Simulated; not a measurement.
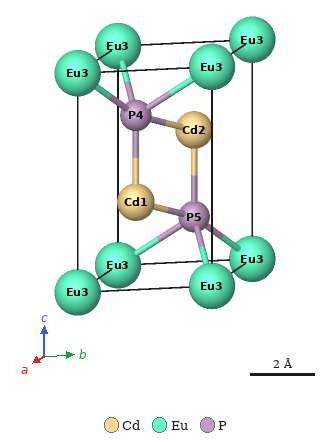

Fig. 1: The input geometry (ball-and-stick view of the cell of the calculation, seen slightly off an axis; atoms are numbered from 1 in the order of the input). An atom can appear more than once, as a periodic image. Near neighbours in the periodic cell (some may lie outside the picture): Cd has 4 P at 2.65 to 2.80 Å; Eu has 6 P at 3.05 Å; P has 4 Cd at 2.65 to 2.80 Å and 3 Eu at 3.05 Å.

EuCd₂P₂: single-point calculation

- system: EuCd₂P₂ (P-3m1, 5 atoms in the cell)
- method: DFT, PBE, plane waves, PAW, spin-polarised

The structure derives from a Materials Project entry. Figures and captions count atoms from 1; the log counts them from 0 in places.

**Input file**
```yaml
crystal:
  lattice:
    - [4.360920282379, 0.0, 0.0]
    - [-2.180460141189, 3.776667748419, 0.0]
    - [0.0, 0.0, 7.0892175475]
  atoms:
    - { symbol: Cd, position: [0.6666666666667, 0.3333333333333, 0.3607880492] }
    - { symbol: Cd, position: [0.3333333333333, 0.6666666666667, 0.6392119508] }
    - { symbol: Eu, position: [0.0, 0.0, 0.0], spin: 7.0 }
    - { symbol: P, position: [0.6666666666667, 0.3333333333333, 0.7564076091] }
    - { symbol: P, position: [0.3333333333333, 0.6666666666667, 0.2435923909] }
basis:
  ecutwfc: 420
  ecutrho_ratio: 4
kpoints:
  mp_grid: { grid: [8, 8, 4] }
hamiltonian:
  xc: pbe
scf:
  occupations: { method: gaussian, width: 0.05 }
  lower_state_search: standard
output:
  forces: true
  stress: true
  write_density: true
  write_potential: true
  elf: true
  volumetric_format: npy
magnetization:
  spin_polarized: true
accuracy: low
```

Machine: 4 threads of Arm Neoverse V1, 24 GiB of memory available, shared host.

Command:
```bash
dft run input.yaml --threads 4 --pin off --max-ram 7168MiB --backend cpu --events-out ev --progress --plain --runs-dir out
```

**Log**
```
Engine: dft, aarch64-unknown-linux-gnu
Pseudopotentials: kind: paw
Pseudopotential: Cd, paw, valence charge 20, recommended cutoff 420 eV (normal), Cd.paw
Pseudopotential: Eu, paw, valence charge 17, recommended cutoff 420 eV (normal), Eu.paw
Pseudopotential: P, paw, valence charge 5, recommended cutoff 420 eV (normal), P.paw
Functional definition: PBE
  parameter kappa = 0.804
  parameter beta = 0.06672455060314922
  exchange = pbe_x(kappa = kappa, mu = beta*pi^2/3)
  correlation = pbe_c(beta = beta)
Crystal: 5 atoms, lattice volume = 116.758 Å³
Basis set: ecut = 420 eV, 2297 PW (Γ), exchange–correlation on 60×60×96 points (8 copies of the dense FFT grid, shifted against one another)
Bands: 45, of which v1, the nominal top of the filled ones, is band 34 counted from 1 (33 counted from 0)
Symmetry: 12 space group operations
Space group: P-3m1 (ITA 164), of the structure as read, at distance tolerance 4.9e-5 Å
Magnetic group: BNS 164.85 (UNI 1315), of the structure as read, at distance tolerance 4.9e-5 Å
k-points: 35 of 256
Non-local potential: Cd, projectors of the file, l = 0: 3, l = 1: 2, l = 2: 2, l = 3: 1
Non-local potential: Eu, projectors of the file, l = 0: 3, l = 1: 2, l = 2: 2, l = 3: 3
Non-local potential: P, projectors of the file, l = 0: 2, l = 1: 2, l = 2: 2
PAW form: soft (Blöchl's): semilocal exchange-correlation on the pseudo side does not see the compensation charge
PAW one-centre angular grid: Cd, 590 points (default); XC on 64 Gauss nodes
PAW one-centre angular grid: Eu, 590 points (default); XC on 64 Gauss nodes
PAW one-centre angular grid: P, 110 points (default); XC on 64 Gauss nodes
Initial density: superposition of atomic densities (chi_scale 0.1, normalization cell)
Starting moments: Σ|m| = 7 μB on 1 of 5 sites
Initial wavefunctions: pseudopotential atomic-orbital guess
Functional: x = pbe(κ = 0.804, μ = 0.2195149727645171), c = pbe(β = 0.06672455060314922)
SCF iter   1: F=—  HF=-26790.381130 eV  |F-HF|=—  |Δ(HF+E_count)|=         —  Δρ=3.51e-2 (↑3.51e-2 ↓2.44e-2)  dr2=7.11e0  dr2_m=4.22e-1  M=6.992 μB ∫|m|=7.099 μB  β_m=0.30  ethr=3.10e-3  ⟨swp⟩=6.6  Hψ=11836  notcnv=0  defer=1
Mixer restart at iter 1: flushing history
preconditioner: auto → Kerker (q_TF=auto, 2.487 Å⁻¹)  [metal: Δε(μ)=0.009 eV  Ē_g=10.592 eV  σ=0.050 eV  W_gap=0.11  n_scr=34 (ndim 8)  ℏωp=24.1 eV  f_vac=0.011  D(μ)=4.47/eV (n_scr^D=34)]
spin=Collinear: Kerker preconditioning applied to the charge; magnetization (m = ρ↑ − ρ↓) channel mixes plain (no charge-response kernel on spin).
SCF iter   2: F=—  HF=-26790.054160 eV  |F-HF|=—  |Δ(HF+E_count)|=   3.27e-1  Δρ=2.35e-2 (↑2.35e-2 ↓1.74e-2)  dr2=4.15e0  dr2_m=1.83e-1  M=6.992 μB ∫|m|=7.105 μB  β_m=0.58  ethr=3.10e-3  ⟨swp⟩=2.4  Hψ=4724  notcnv=0  defer=210
SCF iter   3: F=—  HF=-26789.824366 eV  |F-HF|=—  |Δ(HF+E_count)|=   2.30e-1  Δρ=1.41e-2 (↑1.41e-2 ↓4.98e-3)  dr2=8.44e-1  dr2_m=4.67e-2  M=6.992 μB ∫|m|=7.151 μB  β_m=0.58  ethr=3.10e-3  ⟨swp⟩=3.3  Hψ=5551  notcnv=0  defer=211
SCF iter   4: F=—  HF=-26789.924152 eV  |F-HF|=—  |Δ(HF+E_count)|=   9.98e-2  Δρ=3.48e-3 (↑3.48e-3 ↓3.11e-3)  dr2=1.65e-1  dr2_m=1.06e-3  M=6.989 μB ∫|m|=7.144 μB  β_m=0.73  ethr=1.26e-3  ⟨swp⟩=3.6  Hψ=6536  notcnv=0  defer=253
SCF iter   5: F=—  HF=-26789.912219 eV  |F-HF|=—  |Δ(HF+E_count)|=   1.19e-2  Δρ=1.75e-3 (↑1.75e-3 ↓1.50e-3)  dr2=3.86e-2  dr2_m=1.44e-4  M=6.988 μB ∫|m|=7.128 μB  β_m=0.79  ethr=2.46e-4  ⟨swp⟩=3.7  Hψ=6286  notcnv=0  defer=252
SCF iter   6: F=—  HF=-26789.901936 eV  |F-HF|=—  |Δ(HF+E_count)|=   1.03e-2  Δρ=1.67e-3 (↑1.67e-3 ↓7.49e-4)  dr2=6.32e-3  dr2_m=5.59e-4  M=6.984 μB ∫|m|=7.108 μB  β_m=0.89  ethr=5.75e-5  ⟨swp⟩=3.5  Hψ=5888  notcnv=0  defer=257
SCF iter   7: F=—  HF=-26789.907758 eV  |F-HF|=—  |Δ(HF+E_count)|=   5.82e-3  Δρ=5.70e-4 (↑5.70e-4 ↓2.79e-4)  dr2=1.37e-3  dr2_m=4.61e-5  M=6.977 μB ∫|m|=7.098 μB  β_m=0.95  ethr=9.44e-6  ⟨swp⟩=2.2  Hψ=5798  notcnv=0  defer=286
SCF iter   8: F=—  HF=-26789.908472 eV  |F-HF|=—  |Δ(HF+E_count)|=   7.14e-4  Δρ=1.70e-4 (↑1.70e-4 ↓1.40e-4)  dr2=2.57e-4  dr2_m=3.15e-6  M=6.975 μB ∫|m|=7.097 μB  β_m=0.97  ethr=2.04e-6  ⟨swp⟩=2.2  Hψ=5195  notcnv=0  defer=286
SCF iter   9: F=—  HF=-26789.908584 eV  |F-HF|=—  |Δ(HF+E_count)|=   1.12e-4  Δρ=5.48e-5 (↑5.48e-5 ↓4.64e-5)  dr2=2.69e-5  dr2_m=2.31e-7  M=6.975 μB ∫|m|=7.097 μB  β_m=0.99  ethr=3.84e-7  ⟨swp⟩=2.0  Hψ=5002  notcnv=0  defer=286
SCF iter  10: F=—  HF=-26789.911029 eV  |F-HF|=—  |Δ(HF+E_count)|=   2.45e-3  Δρ=2.11e-5 (↑2.11e-5 ↓1.47e-5)  dr2=1.48e-6  dr2_m=7.40e-8  M=6.975 μB ∫|m|=7.097 μB  β_m=0.99  ethr=4.02e-8  ⟨swp⟩=2.0  Hψ=4830  notcnv=0  defer=286
SCF iter  11: F=—  HF=-26789.911031 eV  |F-HF|=—  |Δ(HF+E_count)|=   2.24e-6  Δρ=1.54e-5 (↑1.54e-5 ↓4.33e-6)  dr2=3.29e-7  dr2_m=6.17e-8  M=6.975 μB ∫|m|=7.098 μB  β_m=1.00  ethr=2.21e-9  ⟨swp⟩=2.2  Hψ=4968  notcnv=0  defer=286
SCF iter  12: F=—  HF=-26789.911032 eV  |F-HF|=—  |Δ(HF+E_count)|=   3.96e-7  Δρ=2.09e-6 (↑2.09e-6 ↓1.93e-6)  dr2=2.06e-8  dr2_m=1.59e-10  M=6.975 μB ∫|m|=7.098 μB  β_m=1.00  ethr=4.91e-10  ⟨swp⟩=2.2  Hψ=4963  notcnv=0  defer=286
SCF iter  13: F=-26789.911032 eV  HF=-26789.911032 eV  |F-HF|=1.38e-10  |Δ(HF+E_count)|=   1.76e-8  Δρ=8.35e-7 (↑8.35e-7 ↓5.41e-7)  dr2=1.80e-9  dr2_m=1.28e-10  M=6.975 μB ∫|m|=7.098 μB  ethr=3.07e-11  ⟨swp⟩=16.0  Hψ=26404  notcnv=0
SCF 1 converged in 13 iterations: F = -26789.911032 eV  dr2 = 1.80e-9
  greatest PAW one-centre occupation: 1.000 electrons in one spin orbital (limit 2), on the Cd atom at site 1 (counted from 0), in its partial waves of l = 0
```

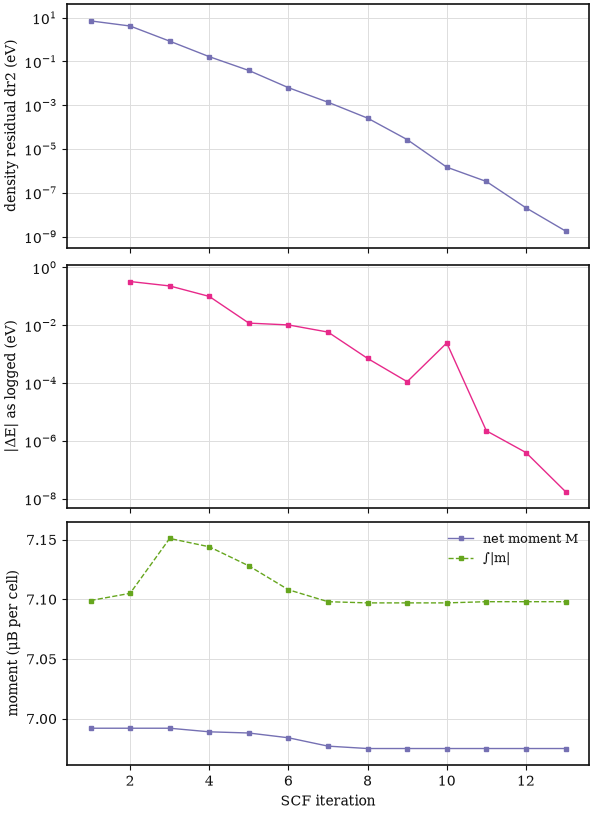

Fig. 2: Convergence of the self-consistent field: density residual dr2, size of the energy change and magnetic moment against the SCF iteration. The residual falls at every step. The net moment stays at 7.0 μB per cell.

```
SCF converged after 13 iterations
Magnetization: 6.9750 μB (36.9875 up, 30.0125 down)
Absolute magnetization: 7.1008 μB (∫|ρ↑−ρ↓|, with the PAW one-centre terms)
Spin contamination: 0.0187 ħ² per cell (⟨S²⟩ above its minimum at these occupations)
Per-site moments (μB) at R_I (Å): [(0.0030916324789993987, 1.0936680894512694), (0.0030916324789994126, 1.0936680894512694), (6.76932161800157, 1.259397102742724), (-0.021073329280392114, 1.0936680894512694), (-0.0210733292803924, 1.0936680894512694)]
Free energy (F): -26789.911032 eV
Harris-Foulkes:  -26789.911032 eV  (|F-HF|=1.38e-10)
Internal energy: -26789.910216 eV  (E = F + TS)
E sigma→0 (E₀):  -26789.910624 eV
Entropy (-TS):   -0.000816 eV (-0.163 meV/atom)
Fermi energy:    11.465861 eV
--- Per-component energies (eV) ---
  E_band       = -886.357515
  E_kinetic    = 1501.742661
  E_local      = -9454.612664  (includes V_loc(G=0)·N_el)
  E_nonlocal   = 604.973172
  E_hartree    = 4272.619155
  E_xc         = -655.649990
  E_vxc        = -770.314738  (∫ρ·V_xc dr)
  E_paw        = -15690.669819  (= ΣΔE_a)
  E_vpaw       = -1313.387288  (= ΣTr[D̂ρ^β])
  E_aug_tail   = 0.000032  (compensation charges beyond the density's cutoff)
  E_ewald      = -7368.312765
  E_smearing   = -0.000816  (= −TS)
  E_closure    = 0.000000  (closes the sum)
  Σ components = -26789.911032   (vs F -26789.911032, Δ=0.00e0)
--- Forces (eV/Å), atoms counted from 1 ---
  atom   1  Cd     0.00000000     0.00000000     0.00118211
  atom   2  Cd     0.00000000    -0.00000000    -0.00118211
  atom   3  Eu    -0.00000000     0.00000000     0.00000000
  atom   4  P      0.00000000     0.00000000     0.00225997
  atom   5  P      0.00000000    -0.00000000    -0.00225997
  max |Σ_I F_I| component: 1.02e-16 eV/Å
--- Stress (GPa, compression-positive) ---
       -0.005670       0.000000      -0.000000
        0.000000      -0.005670      -0.000000
       -0.000000      -0.000000       0.012593
  P = ⅓ Tr σ = 0.0004 GPa (0.004 kbar)
--- Band table (eV; the first three rows and the last of 70) ---
  k-point 0 ↑: bands = ["-91.9229", "-91.9220", "-52.9894", "-52.9826", "-52.9826", "-52.9825", "-52.9772", "-52.9772", "-29.9585", "-8.8515", "-8.7052", "-8.7052", "-0.3272", "0.2997", "1.7860", "1.7860", "1.8067", "1.8067", "2.1278", "2.1278", "2.2729", "2.4331", "2.4331", "2.5891", "5.7864", "9.0680", "9.0680", "10.0172", "10.1720", "10.1720", "11.0763", "11.1618", "11.1618", "11.2177", "11.2192", "11.5107", "11.5664", "11.5664", "11.7657", "12.6408", "12.8686", "12.8686", "14.1439", "14.1439", "15.3475"]
  k-point 1 ↑: bands = ["-91.9229", "-91.9220", "-52.9894", "-52.9826", "-52.9826", "-52.9825", "-52.9772", "-52.9772", "-29.9585", "-8.8521", "-8.7052", "-8.7052", "-0.2210", "0.2383", "1.7812", "1.7812", "1.8117", "1.8117", "2.1325", "2.1325", "2.2541", "2.3929", "2.4271", "2.4271", "6.2537", "9.1849", "9.1849", "9.3077", "9.9995", "9.9995", "10.9893", "11.1629", "11.1629", "11.1916", "11.2177", "11.4733", "11.4733", "11.5469", "12.1945", "12.9336", "12.9336", "13.2076", "14.3687", "14.3687", "15.5653"]
  k-point 2 ↑: bands = ["-91.9229", "-91.9220", "-52.9894", "-52.9826", "-52.9826", "-52.9825", "-52.9772", "-52.9772", "-29.9585", "-8.8528", "-8.7052", "-8.7052", "-0.0273", "0.0905", "1.7768", "1.7768", "1.8167", "1.8167", "2.1371", "2.1371", "2.1533", "2.3034", "2.4210", "2.4210", "6.8523", "8.5914", "9.3886", "9.3886", "9.7393", "9.7393", "11.0444", "11.1635", "11.1635", "11.2177", "11.2259", "11.3134", "11.4111", "11.4111", "12.4994", "12.9179", "12.9179", "14.4553", "14.7134", "15.1290", "15.1290"]
  k-point 34 ↓: bands = ["-91.9213", "-91.9212", "-52.9858", "-52.9854", "-52.9829", "-52.9773", "-52.9768", "-52.9760", "-26.8787", "-6.5981", "-6.5314", "-6.5301", "0.3040", "0.3666", "1.8863", "1.9920", "2.0114", "2.0551", "2.0989", "2.1796", "2.1894", "2.3531", "2.9070", "2.9887", "6.0972", "6.1242", "7.6033", "8.2225", "8.8155", "9.2234", "12.7173", "13.1352", "13.9999", "14.2217", "14.6924", "14.9026", "15.7251", "15.7338", "15.8716", "16.0027", "16.0405", "16.0815", "16.1236", "16.4833", "16.9295"]
```

**File rho_z.tsv**
```
# z_ang	rho[e/angstrom^3]	rho_spin[e/angstrom^3]
# format = dft-planar-average/11
# lattice	4.360920282	-0.000000000	0.000000000
# lattice	-2.180460141	3.776667748	0.000000000
# lattice	0.000000000	0.000000000	7.089217547
# sites	5
# site	48	2.180460141	1.258889249	2.557704969
# site	48	0.000000000	2.517778499	4.531512578
# site	63	0.000000000	0.000000000	0.000000000
# site	15	2.180460141	1.258889249	5.362338095
# site	15	0.000000000	2.517778499	1.726879452
0.000000	9.150493e-1	5.544249e-1
0.147692	8.564562e-1	4.862559e-1
0.295384	7.103715e-1	3.298429e-1
0.443076	5.391376e-1	1.774735e-1
0.590768	3.927961e-1	8.151201e-2
0.738460	2.927847e-1	3.680041e-2
0.886152	2.399411e-1	1.835775e-2
1.033844	2.233017e-1	9.992729e-3
1.181536	2.263556e-1	5.782749e-3
1.329228	2.358442e-1	3.652292e-3
1.476920	2.493769e-1	2.450965e-3
1.624612	2.753700e-1	1.539199e-3
1.772304	3.332318e-1	7.525475e-4
1.919996	4.555828e-1	1.847268e-4
2.067688	6.689563e-1	-9.177105e-5
2.215380	9.537570e-1	-1.631479e-4
2.363073	1.225001e0	-1.570464e-4
2.510765	1.365754e0	-1.057735e-4
2.658457	1.301540e0	-3.865543e-6
2.806149	1.056984e0	1.168858e-4
2.953841	7.372641e-1	2.437678e-4
3.101533	4.544840e-1	4.006388e-4
3.249225	2.680773e-1	5.783398e-4
3.396917	1.766034e-1	7.205092e-4
3.544609	1.512478e-1	7.742545e-4
3.692301	1.766034e-1	7.205092e-4
3.839993	2.680773e-1	5.783398e-4
3.987685	4.544840e-1	4.006388e-4
4.135377	7.372641e-1	2.437678e-4
4.283069	1.056984e0	1.168858e-4
4.430761	1.301540e0	-3.865543e-6
4.578453	1.365754e0	-1.057735e-4
4.726145	1.225001e0	-1.570464e-4
4.873837	9.537570e-1	-1.631479e-4
5.021529	6.689563e-1	-9.177105e-5
5.169221	4.555828e-1	1.847268e-4
5.316913	3.332318e-1	7.525475e-4
5.464605	2.753700e-1	1.539199e-3
5.612297	2.493769e-1	2.450965e-3
5.759989	2.358442e-1	3.652292e-3
5.907681	2.263556e-1	5.782749e-3
6.055373	2.233017e-1	9.992729e-3
6.203065	2.399411e-1	1.835775e-2
6.350757	2.927847e-1	3.680041e-2
6.498449	3.927961e-1	8.151201e-2
6.646141	5.391376e-1	1.774735e-1
6.793833	7.103715e-1	3.298429e-1
6.941526	8.564562e-1	4.862559e-1
```

**Results in brief**

```tsv
quantity	value
outcome	converged
space group (tolerance 0.01 Å)	P-3m1 (164)
electrons treated	67
free energy	−26789.9110 eV
Fermi energy	11.466 eV
net moment of the cell	6.97 μB
integrated absolute moment	7.10 μB
pressure	0.00 GPa
largest force (length of the vector)	0.002 eV/Å
wall time	11 s (CPU time 42 s)
peak memory	0.64 GiB
```

Settings chosen away from the usual ones: scf.lower_state_search = "standard", accuracy = "low". These settings are looser than, or depart from, a standard set-up, so the numbers are not reference values for this system. The input asks for low accuracy.
